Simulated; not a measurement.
**What other settings do to the phonons of BaF2 (Frankdicksonite, Fm-3m)**

Which inputs matter for the phonons of BaF2 (Frankdicksonite, Fm-3m), and which break the run?

Method: DFT LDA, scalar-relativistic, plane waves, PAW.

## 1. The starting structure

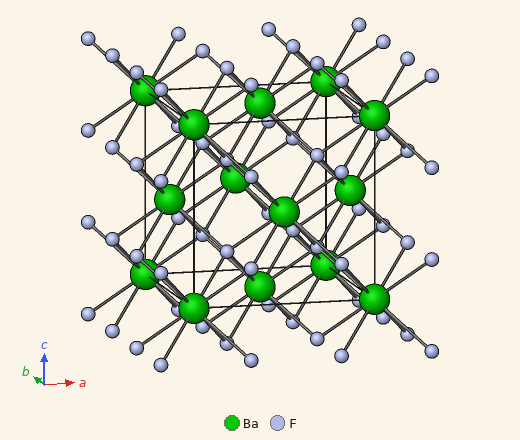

Start, viewed slightly off an axis; barium green, fluorine light blue. This picture shows the conventional cell, with its axes. Some periodic images of atoms are drawn too.

Structure file:

```cif
data_structure
_symmetry_space_group_name_H-M 'Fm-3m'
_symmetry_Int_Tables_number 225
_cell_length_a 6.0445
_cell_length_b 6.0445
_cell_length_c 6.0445
_cell_angle_alpha 90.000
_cell_angle_beta 90.000
_cell_angle_gamma 90.000
_cell_volume 220.84
loop_
_atom_site_label
_atom_site_type_symbol
_atom_site_symmetry_multiplicity
_atom_site_Wyckoff_symbol
_atom_site_fract_x
_atom_site_fract_y
_atom_site_fract_z
_atom_site_occupancy
Ba1 Ba 4 a 0.00000 0.00000 0.00000 1
F1 F 8 c 0.25000 0.75000 0.75000 1
```

## 2. Linear response at the zone centre

The cell comes from relaxations at this level that are not shown. The zone centre comes first: it holds the modes that light can see, as far as symmetry allows. The response to a homogeneous field gives the Born charges and the dielectric tensor, and its change with displacement the Raman tensors.

The input, input.yaml:

```yaml
crystal:
  lattice:
    - [0.0, 3.0222339554, 3.0222339554]
    - [3.0222339554, 0.0, 3.0222339554]
    - [3.0222339554, 3.0222339554, 0.0]
  atoms:
    - { symbol: Ba, position: [0.0, 0.0, 0.0] }
    - { symbol: F, position: [0.25, 0.25, 0.25] }
    - { symbol: F, position: [0.75, 0.75, 0.75] }
kpoints:
  mp_grid: { grid: [8, 8, 8] }
hamiltonian:
  xc: lda
scf:
  occupations: { method: fixed }
output:
  eigenvalues: true
phonons:
  method: dfpt
  dielectric: true
  rigid_motions: translations
  raman: true
```

The run is started by

```bash
> dft run input.yaml --threads 4 --pin off --max-ram 7168MiB --backend cpu --events-out ev --progress --plain --runs-dir out
```

Numbers of over 12 decimals in the logs are rounded to 6 here.

The program printed:

```text
Engine: dft, aarch64-unknown-linux-gnu
Pseudopotentials: kind: paw
Pseudopotential: Ba, paw, valence charge 10, recommended cutoff 420 eV (normal), Ba.paw
Pseudopotential: F, paw, valence charge 7, recommended cutoff 420 eV (normal), F.paw
Functional definition: SPW92
  exchange = slater_x
  correlation = pw_c
Crystal: 3 atoms, lattice volume = 55.210 Å³
Basis set: ecut = 420 eV, 1067 PW (Γ), exchange–correlation on 60×60×60 points (8 copies of the dense FFT grid, shifted against one another)
Bands: 16, of which v1, the nominal top of the filled ones, is band 12 counted from 1 (11 counted from 0)
Symmetry: 48 space group operations
k-points: 95 of 512 (irreducible under 4 space group operations, time reversal used)
Non-local potential: Ba, projectors of the file, l = 0: 3, l = 1: 2, l = 2: 2, l = 3: 2
Non-local potential: F, projectors of the file, l = 0: 2, l = 1: 2, l = 2: 1
PAW form: soft (Blöchl's): semilocal exchange-correlation on the pseudo side does not see the compensation charge
PAW frozen core: Ba, regenerated for the run's functional, and the local potential with it (the file was generated under x = pbe(κ = 0.804, μ = 0.219515), c = pbe(β = 0.066725))
PAW frozen core: F, regenerated for the run's functional, and the local potential with it (the file was generated under x = pbe(κ = 0.804, μ = 0.219515), c = pbe(β = 0.066725))
PAW one-centre angular grid: Ba, 194 points (default); XC on 64 Gauss nodes
PAW one-centre angular grid: F, 110 points (default); XC on 64 Gauss nodes
Initial density: superposition of atomic densities (neutral atoms: chi_scale 0, normalization atom), corrected by the library's trained network
Initial wavefunctions: pseudopotential atomic-orbital guess
Functional: x = slater, c = lda
SCF iter   1: F=—  HF=-7373.382401 eV  |F-HF|=—  |Δ(HF+E_count)|=         —  Δρ=1.67e-2  dr2=1.16e-1  ethr=1.77e-3  ⟨swp⟩=4.6  Hψ=7933  notcnv=0  defer=151
preconditioner: auto → none  [insulator: Δε(μ)=6.494 eV  Ē_g=16.688 eV  n_scr=14 (ndim 8)  ℏωp=24.5 eV  f_vac=0.124  ε∞_Penn≈3.2]
SCF iter   2: F=—  HF=-7373.361139 eV  |F-HF|=—  |Δ(HF+E_count)|=   2.13e-2  Δρ=1.12e-2  dr2=3.77e-2  ethr=4.81e-4  ⟨swp⟩=2.3  Hψ=3594  notcnv=0  defer=142
SCF iter   3: F=—  HF=-7373.349857 eV  |F-HF|=—  |Δ(HF+E_count)|=   1.13e-2  Δρ=1.46e-3  dr2=5.60e-4  ethr=1.57e-4  ⟨swp⟩=2.5  Hψ=2372  notcnv=0  defer=173
SCF iter   4: F=—  HF=-7373.349708 eV  |F-HF|=—  |Δ(HF+E_count)|=   1.49e-4  Δρ=1.46e-4  dr2=5.16e-6  ethr=2.33e-6  ⟨swp⟩=2.7  Hψ=3351  notcnv=0  defer=175
SCF iter   5: F=—  HF=-7373.349706 eV  |F-HF|=—  |Δ(HF+E_count)|=   1.22e-6  Δρ=1.19e-5  dr2=6.18e-8  ethr=2.15e-8  ⟨swp⟩=2.0  Hψ=2573  notcnv=0  defer=91
SCF iter   6: F=—  HF=-7373.349706 eV  |F-HF|=—  |Δ(HF+E_count)|=   1.29e-7  Δρ=2.79e-6  dr2=2.35e-9  ethr=2.57e-10  ⟨swp⟩=2.0  Hψ=2654  notcnv=0  defer=51
SCF iter   7: F=-7373.349706 eV  HF=-7373.349706 eV  |F-HF|=2.73e-12  |Δ(HF+E_count)|=  3.42e-10  Δρ=1.54e-7  dr2=3.90e-12  ethr=1.00e-12  ⟨swp⟩=10.0  Hψ=11905  notcnv=0
SCF 1 converged in 7 iterations: F = -7373.349706 eV  dr2 = 3.90e-12
  greatest PAW one-centre occupation: 0.956 electrons in one spin orbital (limit 2), on the Ba atom at site 0 (counted from 0), in its partial waves of l = 0
DFPT response loops at Γ: preconditioner auto → none (the input reference at scf.mixing.eps_inf says where Resta's filter doesn't serve); β = 0.50; Broyden in place of MSR1
── the response to a field inside a basis, on 8×8×8 k-points: an SCF that follows is theirs, and a resumed run solves both again ──
Bands: 13, of which v1, the nominal top of the filled ones, is band 12 counted from 1 (11 counted from 0)
k-points: 60 of 512 (irreducible under 12 space group operations)
Initial density: handed on by an earlier stage of this run
Initial wavefunctions: pseudopotential atomic-orbital guess (no wavefunctions were taken with the density)
Eigensolver: Dense (60 Hₖ)
SCF iter   1: F=—  HF=-7373.353512 eV  |F-HF|=—  |Δ(HF+E_count)|=         —  Δρ=8.11e-4  dr2=6.02e-5  ethr=1.00e-1
preconditioner: auto → none  [insulator: Δε(μ)=6.878 eV  Ē_g=15.114 eV  n_scr=14 (ndim 8)  ℏωp=24.5 eV  f_vac=0.108  ε∞_Penn≈3.6]
SCF iter   2: F=—  HF=-7373.353488 eV  |F-HF|=—  |Δ(HF+E_count)|=   2.34e-5  Δρ=3.25e-4  dr2=2.71e-5  ethr=2.51e-7
SCF iter   3: F=—  HF=-7373.353483 eV  |F-HF|=—  |Δ(HF+E_count)|=   5.44e-6  Δρ=2.06e-4  dr2=5.63e-6  ethr=1.13e-7
SCF iter   4: F=—  HF=-7373.353481 eV  |F-HF|=—  |Δ(HF+E_count)|=   2.15e-6  Δρ=1.34e-5  dr2=3.20e-8  ethr=2.34e-8
SCF iter   5: F=—  HF=-7373.353481 eV  |F-HF|=—  |Δ(HF+E_count)|=  5.66e-10  Δρ=1.81e-6  dr2=6.40e-10  ethr=1.33e-10
SCF iter   6: F=-7373.353481 eV  HF=-7373.353481 eV  |F-HF|=2.73e-12  |Δ(HF+E_count)|=  1.46e-11  Δρ=5.53e-8  dr2=8.12e-13  ethr=2.67e-12
SCF 1 converged in 6 iterations: F = -7373.353481 eV  dr2 = 8.12e-13
DFPT response loops at Γ: mixed as the last ones told, above
DFPT response loops at Γ: mixed as the last ones told, above
DFPT response loops at Γ: mixed as the last ones told, above
SCF converged after 7 iterations
Free energy (F): -7373.349706 eV
Harris-Foulkes:  -7373.349706 eV  (|F-HF|=2.73e-12)
Internal energy: -7373.349706 eV  (E = F + TS)
E sigma→0 (E₀):  -7373.349706 eV
Fermi energy:    3.460107 eV
--- Per-component energies (eV) ---
  E_band       = -91.481879
  E_kinetic    = 582.252113
  E_local      = -1495.737154  (includes V_loc(G=0)·N_el)
  E_nonlocal   = 211.538225
  E_hartree    = 561.917045
  E_xc         = -325.218346
  E_vxc        = -340.792545  (∫ρ·V_xc dr)
  E_paw        = -5432.623992  (= ΣΔE_a)
  E_vpaw       = -172.580623  (= ΣTr[D̂ρ^β])
  E_aug_tail   = 0.004041  (compensation charges beyond the density's cutoff)
  E_ewald      = -1475.990657
  E_core_change = 0.509019  (= ΣΔE_core)
  E_smearing   = -0.000000  (= −TS)
  E_closure    = -0.000000  (closes the sum)
  Σ components = -7373.349706   (vs F -7373.349706, Δ=0.00e0)
--- Band table (eV; the first three rows and the last of 95) ---
  k-point 0: bands = [... 8 lower, 1.6649, 3.2941, 3.2941, 3.2941, 10.2257, 12.9055, 12.9055, 15.4766]
  k-point 1: bands = [... 8 lower, 1.8704, 3.1725, 3.2773, 3.2773, 10.6045, 12.8844, 12.8844, 15.2478]
  k-point 2: bands = [... 8 lower, 2.3563, 2.9332, 3.2524, 3.2524, 11.4480, 12.8653, 12.8653, 14.6732]
  k-point 94: bands = [... 8 lower, 3.0272, 3.0685, 3.0685, 3.1212, 10.8966, 13.5750, 13.7670, 13.7670]
--- Phonons (Γ-DFPT): 2 representative perturbations + reference, on 95 of 512 k-points (Σ response iterations 7) ---
  k mesh reduced under 4 symmetry operations, with k and −k counted as one. Each operation leaves every solved perturbation unchanged. A smaller set is not considered because the run solves the response to a homogeneous field
  ASR residual: 2.789e-5 → 0.000e0 eV/Å²; symmetrization residual: 6.537e-7 eV/Å²
  ASR residual per site (eV/Å²): 1.90e-5 2.79e-5 2.79e-5
  Γ frequencies (cm⁻¹): 0.00 0.00 0.00 200.39 200.39 200.39 255.40 255.40 255.40
  ε∞ (high-frequency dielectric tensor):
        2.468711    -0.000000    -0.000000
        0.000000     2.468711     0.000000
        0.000000    -0.000000     2.468711
  ε⁰ (static dielectric tensor: ions relaxed, cell fixed):
        7.667058     0.000000    -0.000000
        0.000000     7.667058    -0.000000
       -0.000000    -0.000000     7.667058
  ε⁰ − ε∞ (ionic part):
        5.198347     0.000000    -0.000000
        0.000000     5.198347    -0.000000
       -0.000000    -0.000000     5.198347
  softest optical mode at Γ: 200.39 cm⁻¹; the repairs (sum rule, projections) moved no ω² at Γ by more than (0.70 cm⁻¹)²
  Born effective charges Z* (e; rows j = field, columns β = displacement):
    site 0:
         2.64021    0.00000   -0.00000
         0.00000    2.64021    0.00000
         0.00000   -0.00000    2.64021
    site 1:
        -1.32010   -0.00000    0.00000
        -0.00000   -1.32010   -0.00000
         0.00000    0.00000   -1.32010
    site 2:
        -1.32010    0.00000    0.00000
        -0.00000   -1.32010   -0.00000
         0.00000    0.00000   -1.32010
  Z* charge neutrality: 1.390e-5 e pre-enforcement
  k-mesh period / interband length: 34.2 Å / 0.95 Å = 35.89 at k = (0.0000, 0.0000, 0.0000), direct gap 6.932 eV — 14 or more, which is no proof of convergence
  Raman tensors (in the event stream and the table raman_tensors.tsv): an entry may err by 6.2e-3 Å², one of the second-order susceptibility by 2.0e-20 pm/V (basis, points and sum rule); their sum over the sites missed zero by 4.441e-16 Å² ahead of its enforcement
  optical modes at Γ without the LO–TO term, one row a degenerate level:
      ω (cm⁻¹)  modes    IR ((D/Å)²/amu)  static Raman (Å⁴/amu)  depolarisation
        200.39      3            16.2105                 0.0000               —
        255.40      3             0.0000                 7.2988           0.750
  optical modes at Γ + LO–TO along q̂ = [1.0000, 0.0000, 0.0000]:
      ω (cm⁻¹)  modes    IR ((D/Å)²/amu)  static Raman (Å⁴/amu)  depolarisation
        200.39      2            10.8070                 0.0000               —
        255.40      3             0.0000                 7.2988           0.750
        353.15      1             5.4035                 0.0000               —
  optical modes at Γ + LO–TO along q̂ = [0.0000, 1.0000, 0.0000]:
      ω (cm⁻¹)  modes    IR ((D/Å)²/amu)  static Raman (Å⁴/amu)  depolarisation
        200.39      2            10.8070                 0.0000               —
        255.40      3             0.0000                 7.2988           0.750
        353.15      1             5.4035                 0.0000               —
  optical modes at Γ + LO–TO along q̂ = [0.0000, 0.0000, 1.0000]:
      ω (cm⁻¹)  modes    IR ((D/Å)²/amu)  static Raman (Å⁴/amu)  depolarisation
        200.39      2            10.8070                 0.0000               —
        255.40      3             0.0000                 7.2988           0.750
        353.15      1             5.4035                 0.0000               —
```

It took 3.6 min on 4 threads of Arm Neoverse N1, shared host; peak memory 0.91 GiB.

Reading the cycles: dr2 is the Hartree energy of the density residual (eV), the measure of convergence; HF is the Harris–Foulkes estimate of the energy, which meets the free energy F at convergence.

This step gave:

- gap on the k-mesh: 6.766 eV
- volume per atom: 18.40 Å³
- sum-rule residual before enforcement: 2.79e-5 eV/Å²
- miss of the charge sum rule: 1.39e-5 e
- point group: m-3m
- highest optical mode at the zone centre (no LO-TO term): 255.4 cm⁻¹
- lowest optical zone-centre mode: 200.4 cm⁻¹
- mean high-frequency dielectric constant: 2.469
- largest Born charge (third of the trace): 2.640 e
- mean static dielectric constant: 7.667
- top of the zone-centre spectrum with the field: 353.1 cm⁻¹

Without the LO-TO term. Patterns of degenerate modes are one choice out of their space. Modes at Γ, with each element's share of the kinetic energy:

```tsv
mode	frequency (cm⁻¹)	symmetry	Ba %	F %
1	0.0	acoustic	78	22
2	0.0	acoustic	78	22
3	0.0	acoustic	78	22
4	200.4	T1u	22	78
5	200.4	T1u	22	78
6	200.4	T1u	22	78
7	255.4	T2g	0	100
8	255.4	T2g	0	100
9	255.4	T2g	0	100
```

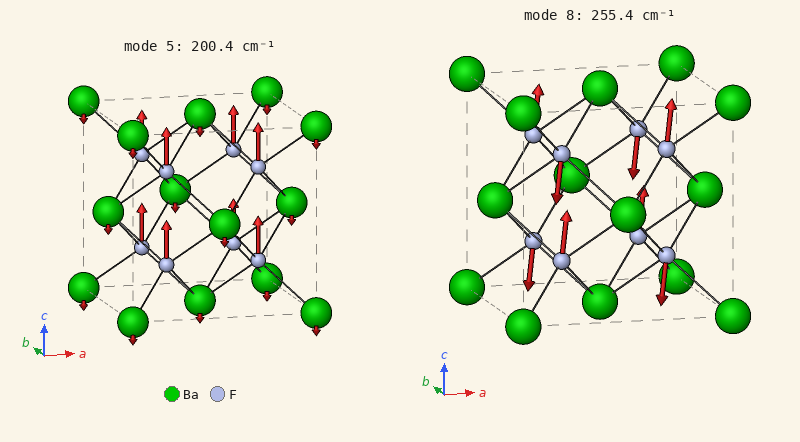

Displacement patterns of modes 5 and 8 at Γ; arrows are exaggerated. Some periodic images of atoms are drawn too.

Before it was imposed, the acoustic sum rule was missed by 2.8e-5 eV/Å² and the charge sum rule by 1.4e-5 e. Small misses are needed for a sound result but don't prove that mesh and cutoff are converged. The lowest optical mode is real, 200 cm⁻¹.

## 3. Phonons on a q mesh

Stability and thermal properties need the whole zone. Linear response on a 4×4×4 q mesh gives force constants as far as a supercell of that size would, and the tensors from the zone-centre run are typed in so that the long-range dipole term is interpolated apart.

input.yaml, the sections that differ from step 2:

```yaml
phonons:
  method: dfpt
  qmesh: [4, 4, 4]
  temperatures: { t_max: 1000, t_step: 50 }
  qpath:
    path:
      - [[0.0, 0.0, 0.0], [0.5, 0.0, 0.5], [0.625, 0.25, 0.625]]
      - [[0.375, 0.375, 0.75], [0.0, 0.0, 0.0], [0.5, 0.5, 0.5], [0.5, 0.25, 0.75], [0.5, 0.0, 0.5]]
    npoints: 10
  non_analytic_term:
    high_frequency_dielectric_tensor: [[2.4687, 0.0, 0.0], [0.0, 2.4687, 0.0], [0.0, 0.0, 2.4687]]
    born_effective_charges:
      - { species: Ba, tensor: [[2.6402, 0.0, 0.0], [0.0, 2.6402, 0.0], [0.0, 0.0, 2.6402]] }
      - { species: F, tensor: [[-1.3201, 0.0, 0.0], [0.0, -1.3201, 0.0], [0.0, 0.0, -1.3201]] }
      - { species: F, tensor: [[-1.3201, 0.0, 0.0], [0.0, -1.3201, 0.0], [0.0, 0.0, -1.3201]] }
    source: "zone-centre run at this cell"
# crystal, kpoints, hamiltonian, scf, output: as in step 2
```

The program printed:

```text
Warning: phonons: the dynamical matrix that this run interpolates holds no multipole term above the dipole-dipole one, and a site of this crystal is no centre of inversion, so its interpolated transverse optical and acoustic branches and sound speeds can stay off near Gamma, and the density of states and the thermodynamics with them. What a run solves at a wave vector of phonons.qpoints, Gamma apart, where the deck admits one, is free of this, and under fd what a larger phonons.supercell samples
[...]
Crystal: 3 atoms, lattice volume = 55.210 Å³
Basis set: ecut = 420 eV, 1067 PW (Γ), exchange–correlation on 60×60×60 points (8 copies of the dense FFT grid, shifted against one another)
Bands: 16, of which v1, the nominal top of the filled ones, is band 12 counted from 1 (11 counted from 0)
Symmetry: 48 space group operations
k-points: 29 of 512
[...]
SCF iter   1: F=—  HF=-7373.382391 eV  |F-HF|=—  |Δ(HF+E_count)|=         —  Δρ=1.68e-2  dr2=1.16e-1  ethr=1.77e-3  ⟨swp⟩=4.6  Hψ=2420  notcnv=0  defer=44
[...]
SCF iter   7: F=-7373.349706 eV  HF=-7373.349706 eV  |F-HF|=1.82e-12  |Δ(HF+E_count)|=  3.52e-10  Δρ=1.52e-7  dr2=3.83e-12  ethr=1.00e-12  ⟨swp⟩=8.8  Hψ=3783  notcnv=0
SCF 1 converged in 7 iterations: F = -7373.349706 eV  dr2 = 3.83e-12
[...]
NSCF: frozen V_eff on 29 k-points
[...]
DFPT response loops at q = (0, 0, 0) (fractional): preconditioner auto → none (the input reference at scf.mixing.eps_inf says where Resta's filter doesn't serve); β = 0.50; Broyden in place of MSR1
[...]
SCF converged after 7 iterations
Free energy (F): -7373.349706 eV
[...]
Internal energy: -7373.349706 eV  (E = F + TS)
E sigma→0 (E₀):  -7373.349706 eV
Fermi energy:    3.460107 eV
[...]
--- Band table (eV; the first three rows and the last of 29) ---
  k-point 0: bands = [... 8 lower, 1.6649, 3.2941, 3.2941, 3.2941, 10.2257, 12.9055, 12.9055, 15.4766]
  k-point 1: bands = [... 8 lower, 1.8704, 3.1725, 3.2773, 3.2773, 10.6045, 12.8844, 12.8844, 15.2478]
  k-point 2: bands = [... 8 lower, 2.3563, 2.9332, 3.2524, 3.2524, 11.4480, 12.8653, 12.8653, 14.6732]
  k-point 28: bands = [... 8 lower, 3.0272, 3.0685, 3.0685, 3.1212, 10.8966, 13.5750, 13.7670, 13.7670]
--- Phonons (Γ-DFPT): 2 representative perturbations + reference (Σ response iterations 7) ---
  ASR residual: 3.072e-5 → 0.000e0 eV/Å²; symmetrization residual: 2.331e-7 eV/Å²
  ASR residual per site (eV/Å²): 1.93e-5 3.07e-5 3.07e-5
  Γ frequencies (cm⁻¹): 0.00 0.00 0.00 200.39 200.39 200.39 255.40 255.40 255.40
--- Phonons (arbitrary-q DFPT): 8 irreducible q on the 4×4×4 mesh ---
  q = [0.0000, 0.0000, 0.0000] (star 1, of the zone-centre solve; hermiticity 1.06e-7, symmetrization 8.12e-14): -0.00 -0.00 -0.00 200.39 200.39 200.39 255.40 255.40 255.40
  q = [0.0000, 0.0000, 0.2500] (star 8, 2 solved perturbations on 288 of 512 k-point pairs; hermiticity 3.12e-7, symmetrization 2.05e-13): 48.05 48.05 104.21 205.79 205.79 240.39 246.53 246.53 332.73
[...]
q = [0.0000, 0.2500, 0.2500] (star 6, 4 solved perturbations in 528 linear systems a pass and spin channel, the states on 164 of 512 k-point pairs; hermiticity 1.14e-7, symmetrization 4.97e-14): 62.54 62.54 113.43 197.92 197.92 218.31 249.35 249.35 342.76
[...]
sum rule: each row above includes the acoustic sum rule's correction from the zone centre's row sums; it moved no ω² by more than (0.66 cm⁻¹)²
  mesh force constants: q→R imaginary residual 2.03e-18; ASR residual 3.072e-5 → 0.000e0 eV/Å²; symmetrization residual 8.882e-15 eV/Å²
  interpolated dispersion: 63 rows × 9 modes
  density of states and harmonic sums: on the 20×20×20 q-mesh, interpolated from the force constants of a 4×4×4 supercell (with the dipole–dipole term of supplied tensors)
  largest difference from the sums on the solved wave vectors: F 1.24e-2 eV, S 1.64e-5 and C_V 3.99e-6 eV/K
  zero-point energy: 0.106545 eV/cell   skipped modes (ω ≤ 0): 3   left out of the sums: 4.17e-5 of the cell's modes: C_V's classical limit lies that fraction below 3 k_B per atom; for a crystal, a wire or a layer, F and S can be off by more, and a phonons.interpolated_qmesh denser along its periods is the remedy for the sampling
```

Wall time 3.5 min (4 threads); peak memory 1.3 GiB; 12 min of CPU time.

This step gave:

* sum-rule residual before enforcement: 3.07e-5 eV/Å²
* lowest frequency on the path: 0 cm⁻¹
* highest frequency on the path or at a solved wavevector: 353.1 cm⁻¹
* mean frequency: 191 cm⁻¹
* Debye temperature (second moment): 382 K
* logarithmic mean frequency: 172.1 cm⁻¹
* lowest mode on the q mesh (acoustic modes at Γ apart): 48.05 cm⁻¹
* zero-point energy per atom: 35.51 meV
* heat capacity at 300 K: 23.06 J/(mol atoms K)
* vibrational entropy at 300 K: 30.71 J/(mol atoms K)
* edges of the widest gap between branches, on path and mesh: 255.4, 301.7 cm⁻¹

Frequencies (cm⁻¹) solved at each irreducible wavevector; negative means imaginary. Frequencies by wavevector, by row:

```tsv
q in reciprocal lattice units	star	mode 1	mode 2	mode 3	mode 4	mode 5	mode 6	mode 7	mode 8	mode 9
0 0 0	1	0	0	0	200.4	200.4	200.4	255.4	255.4	255.4
0 0 0.25	8	48	48	104.2	205.8	205.8	240.4	246.5	246.5	332.7
0 0 -0.5	4	67.5	67.5	157.3	214.2	214.2	229.7	234.5	234.5	301.7
0 0.25 0.25	6	62.5	62.5	113.4	197.9	197.9	218.3	249.3	249.3	342.8
0 0.25 -0.5	24	82.5	104.2	147.5	188.7	201.7	204.4	238.2	246.5	318.9
0 0.25 -0.25	12	71.4	99.2	134.7	193.3	210.8	221.6	226.7	253.2	317.1
0 -0.5 -0.5	3	96.3	96.3	164.2	164.9	195.8	195.8	240.1	240.1	329.3
0.25 -0.5 -0.25	6	102.4	133.5	133.5	169.9	191	220	220	255	315.5
```

Symmetry leaves 8 wavevectors to solve. The lowest mode among them, the acoustic zeros apart, lies at q = (0, 0, 0.25) and is real, 48.0 cm⁻¹.

(Part 1 of 3 ends here.)

[Logs are printed without paths, hosts, clocks, repeated set-up lines and the standing remarks that a program may print on its own settings, such as how far it seeks lower states.]

[Hosts, paths, dates, database ids (printed as entryN), source tags and the programs' standing remarks are cut or masked in the printed files.]
